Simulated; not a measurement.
BeSe: single-point calculation

The run: single-point calculation of BeSe (2 atoms in the cell). Method and program: DFT, LDA, all-electron LAPW, scalar-relativistic; levels at fixed fractional wave vectors of a strained or displaced cell, no spin polarisation.

The structure derives from an entry of the Crystallography Open Database. It belongs to a series of runs on one base structure; here: film at in-plane strain -0.005.

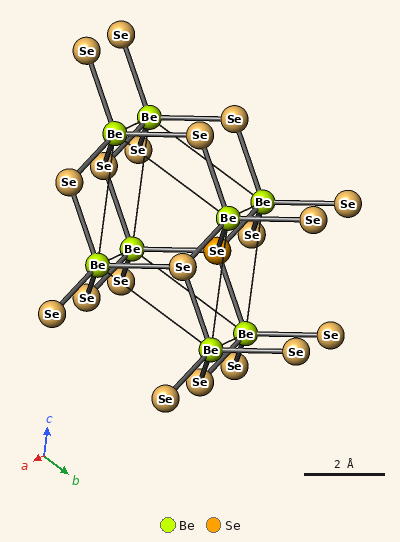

Fig. 1: The structure (ball-and-stick view of the reduced cell, seen slightly off an axis; neighbours outside the cell are drawn fainter). Near neighbours in the crystal (not all of them lie inside the picture): Be has 4 Se at 2.20 Å; Se has 4 Be at 2.20 Å.

## Input
```yaml
crystal:
  lattice:
    - [2.52802367986, 2.52802367986, 0.0]
    - [-2.52802367986, 2.52802367986, 0.0]
    - [0.0, 2.52802367986, 2.55078127532]
  atoms:
    - { symbol: Be, position: [0.0, 0.0, 0.0] }
    - { symbol: Se, position: [0.75, 0.25, 0.5] }
kpoints:
  mp_grid: { grid: [8, 8, 8] }
scf:
  occupations: { method: fixed }
  convergence: { dr2_threshold: 1.0e-10 }
hamiltonian:
  xc: lda
  pseudopotentials: { kind: all_electron, lapw: { basis_error: 0.0005 } }
output:
  forces: true
  stress: true
  eigenstates:
    kpoints:
      - [0.0, 0.0, 0.0]
      - [-0.5, 0.5, 0.0]
      - [-0.5, -0.5, -0.5]
      - [0.0, 0.0, -0.5]
      - [0.0, -0.5, -0.5]
      - [0.0, 0.5, 0.0]
      - [-0.5, 0.0, 0.0]
      - [-0.5, 0.0, -0.5]
  eigenvalues: true
```

Run on 1 thread of Arm Neoverse V1, 24 GiB of memory available, shared host.

Launch command:
```bash
dft run input.yaml --threads 1 --pin off --max-ram 3072MiB --backend cpu --events-out ev --progress --plain --runs-dir out
```

## The program's output
```
LAPW: plane waves up to 8.648 Å⁻¹, error target 5.0e-4 eV per atom; small_component_spin mean_spin; Be in spheres of 0.911 Å, 4 of its electrons in bands, Dirac shells []; Se in spheres of 1.285 Å, 24 of its electrons in bands, Dirac shells [] (how accurate: hamiltonian.pseudopotentials.lapw.basis_error, Limitations)
Engine: dft, aarch64-unknown-linux-gnu
Pseudopotentials: kind: all_electron
Pseudopotential: Be, LAPW, valence charge 4, lapw/all_electron/scalar/gaussian/Be, Koelling and Harmon's equation, gaussian nucleus
Pseudopotential: Se, LAPW, valence charge 24, lapw/all_electron/scalar/gaussian/Se, Koelling and Harmon's equation, gaussian nucleus
Functional definition: SPW92
  exchange = slater_x
  correlation = pw_c
davidson cushion auto → on  (no smearing: the cushion is to keep the highest requested band from converging to the state above it; pin scf.eigensolver.cushion to override)
Crystal: 2 atoms, lattice volume = 32.604 Å³
Basis set: ecut = 284.9193409371268 eV, 339 PW (Γ), exchange–correlation at level 2
Bands: 18, of which v1, the nominal top of the filled ones, is band 14 counted from 1 (13 counted from 0)
Symmetry: 8 space group operations
Space group: I-4m2 (ITA 119), of the structure as read, at distance tolerance 3.2e-5 Å
k-points: 59 of 512 (time reversal used)
Non-local potential: Be, projectors of the file, none
Non-local potential: Se, projectors of the file, none
Initial density: superposition of atomic densities (chi_scale 0.1, normalization cell, long waves kept (reshape's long-wave potential 0.00 eV rms))
Initial wavefunctions: plane waves of lowest kinetic energy (no species holds an atomic orbital)
Functional: x = slater, c = lda
iter 1 solved again at ethr=1.73e-3 eV; its pass at ethr=1.00e-1 eV (dr2=4.85e-1 eV) is discarded
SCF iter   1: F=—  HF=-66439.201972 eV  |F-HF|=—  |Δ(HF+E_count)|=         —  Δρ=3.50e-2  dr2=4.87e-1  ethr=1.73e-3  ⟨swp⟩=2.0  Hψ=7112  notcnv=0
preconditioner: auto → none  [insulator: Δε(μ)=2.662 eV  Ē_g=12.422 eV  n_scr=14 (ndim 8)  ℏωp=18.4 eV  f_vac=0.000  ε∞_Penn≈3.2]
SCF iter   2: F=—  HF=-66439.040683 eV  |F-HF|=—  |Δ(HF+E_count)|=   1.61e-1  Δρ=1.37e-2  dr2=6.94e-2  ethr=1.73e-3  ⟨swp⟩=2.7  Hψ=3241  notcnv=0
iter 3 solved again at ethr=1.00e-6 eV; its pass at ethr=2.48e-4 eV (dr2=2.81e-4 eV) is discarded
SCF iter   3: F=—  HF=-66439.018779 eV  |F-HF|=—  |Δ(HF+E_count)|=   2.19e-2  Δρ=9.85e-4  dr2=2.86e-4  ethr=1.00e-6  ⟨swp⟩=2.5  Hψ=5822  notcnv=0
SCF iter   4: F=—  HF=-66439.018812 eV  |F-HF|=—  |Δ(HF+E_count)|=         —  Δρ=5.15e-5  dr2=5.15e-7  ethr=1.00e-6  ⟨swp⟩=2.1  Hψ=3194  notcnv=0
the basis was enlarged: its passes take 121.0 KiB over the memory plan, 1 of 1 planned eigensolver slots
SCF iter   5: F=—  HF=-66439.018812 eV  |F-HF|=—  |Δ(HF+E_count)|=   4.95e-7  Δρ=2.09e-5  dr2=2.17e-7  ethr=1.84e-9  ⟨swp⟩=3.4  Hψ=3633  notcnv=0
SCF iter   6: F=—  HF=-66439.018812 eV  |F-HF|=—  |Δ(HF+E_count)|=   9.41e-8  Δρ=6.44e-6  dr2=1.96e-8  ethr=7.76e-10  ⟨swp⟩=3.0  Hψ=3359  notcnv=0
SCF iter   7: F=—  HF=-66439.018811 eV  |F-HF|=—  |Δ(HF+E_count)|=   2.50e-8  Δρ=1.63e-6  dr2=1.24e-9  ethr=7.01e-11  ⟨swp⟩=2.6  Hψ=3228  notcnv=0
SCF iter   8: F=-66439.018811 eV  HF=-66439.018811 eV  |F-HF|=1.46e-11  |Δ(HF+E_count)|=   1.22e-9  Δρ=3.23e-7  dr2=3.66e-11  ethr=4.42e-12  ⟨swp⟩=3.0  Hψ=3339  notcnv=0
SCF 1 converged in 8 iterations: F = -66439.018811 eV  dr2 = 3.66e-11
NSCF: frozen V_eff on 8 k-points
SCF converged after 8 iterations
Free energy (F): -66439.018811 eV
Harris-Foulkes:  -66439.018811 eV  (|F-HF|=1.46e-11)
Internal energy: -66439.018811 eV  (E = F + TS)
E sigma→0 (E₀):  -66439.018811 eV
Fermi energy:    7.884114 eV
--- Per-component energies (eV) ---
  E_band       = -1777.115572
  E_kinetic    = 67976.367544
  E_xc         = -2383.572743
  E_electrostatic = -132031.813613  (all electrons and nuclei)
  E_smearing   = -0.000000  (= −TS)
  E_closure    = 0.000000  (closes the sum)
  E_atoms      = -66428.987103  (free atoms, spherical and without spin; not in F)
  Σ components = -66439.018811   (vs F -66439.018811, Δ=0.00e0)
  Basis errors (estimates in eV, not in F): energy 2.4e-4 per atom: plane waves 2.3e-4 (1.3e-4 summed), levels above the bands 0.0e0, relativity 2.5e-9, radial functions 1.3e-5, core shells 7.2e-11; eigenvalues (radial functions only) 1.3e-6; not estimated: angular momenta, meshes, grids; target (lapw.basis_error) 5.0e-4; muffin-tin radii Be 0.911 Å, Se 1.285 Å
--- Forces (eV/Å), atoms counted from 1 ---
  atom   1  Be    -0.00000000    -0.00000000     0.00000000
  atom   2  Se     0.00000000    -0.00000000    -0.00000000
  max |Σ_I F_I| component: 4.51e-17 eV/Å
--- Stress (GPa, compression-positive) ---
        0.765804      -0.000000       0.000000
       -0.000000       0.765804       0.000000
        0.000000       0.000000       0.018294
  P = ⅓ Tr σ = 0.5166 GPa (5.166 kbar)
--- Band table (eV; the first three rows and the last of 59) ---
  k-point 0: bands = ["-198.2041", "-138.2431", "-138.2419", "-138.2419", "-90.2593", "-39.0147", "-39.0147", "-39.0136", "-39.0073", "-39.0058", "-6.2538", "7.8328", "7.8841", "7.8841", "12.3482", "12.8123", "12.8123", "12.8302"]
  k-point 1: bands = ["-198.2041", "-138.2431", "-138.2419", "-138.2419", "-90.2593", "-39.0144", "-39.0144", "-39.0136", "-39.0074", "-39.0057", "-6.0405", "6.6861", "7.2297", "7.2297", "12.2650", "13.7707", "13.8299", "13.8299"]
  k-point 2: bands = ["-198.2041", "-138.2431", "-138.2419", "-138.2419", "-90.2593", "-39.0137", "-39.0137", "-39.0137", "-39.0075", "-39.0054", "-5.4569", "4.7986", "6.1480", "6.1480", "11.5279", "13.6627", "15.9575", "15.9575"]
  k-point 58: bands = ["-198.2041", "-138.2431", "-138.2419", "-138.2419", "-90.2593", "-39.0138", "-39.0138", "-39.0114", "-39.0067", "-39.0061", "-4.2733", "3.3343", "3.7986", "4.3416", "13.8735", "14.9299", "15.0626", "16.0704"]
```

## Key numbers

| quantity | value |
| --- | --- |
| outcome | converged |
| space group (tolerance 0.01 Å) | I-4m2 (119) |
| electrons in bands (core shells apart) | 28 |
| free energy | −66439.0188 eV |
| Fermi energy | 7.884 eV |
| gap on the k-point mesh | 2.35 eV |
| pressure | 0.52 GPa |
| largest force (length of the vector) | under 0.001 eV/Å |
| wall time | 18 s |
| peak memory | 0.29 GiB |
